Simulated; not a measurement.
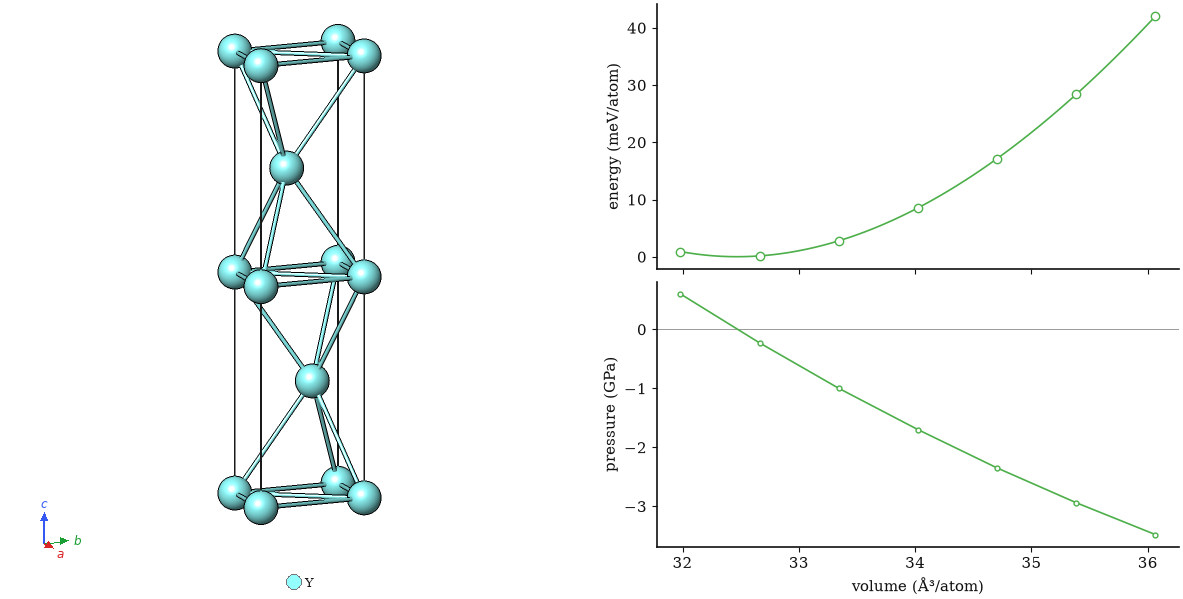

The figure shows the energy and pressure against volume for Y, space group P6_3/mmc (No. 194). The conventional cell is drawn beside the plot.

Cell as given: a = 3.643 Å, b = 3.643 Å, c = 11.844 Å, α = 90.00°, β = 90.00°, γ = 120.00°; 4 atoms.

Calculation: all-electron LAPW DFT, no spin polarisation; energies at scaled volumes of the given cell, shape and fractions fixed, counted from the fit's minimum, third-order Birch-Murnaghan fit. Level: PBE.

| setting | value |
| --- | --- |
| k mesh | 8×8×3 |
| occupations | Fermi–Dirac |
| smearing width | 0.05 eV |
| potentials | all electron LAPW, scalar relativistic |
| program settings | basis error eV/atom 0.001 |

How stiff is the solid, and where is its volume at rest?

Answer. A third-order Birch–Murnaghan fit gives V0 = 32.47 Å³/atom, B0 = 39.1 GPa and B′ = 3.1.

Read off the course of the pressure.

Answer. It falls from 0.60 GPa at volume 31.98 Å³/atom to −3.48 GPa at 36.07 Å³/atom, and changes sign near 32.47 Å³/atom.

Limits of the calculation: shape and atomic fractions are frozen while scaling, which makes layered, chain and framework solids too stiff.

Cost: the PBE equation of state behind this (4 atoms in its input) took 54 s on 2 threads of Arm Neoverse V2. The host was shared with other jobs. The program was a development build.
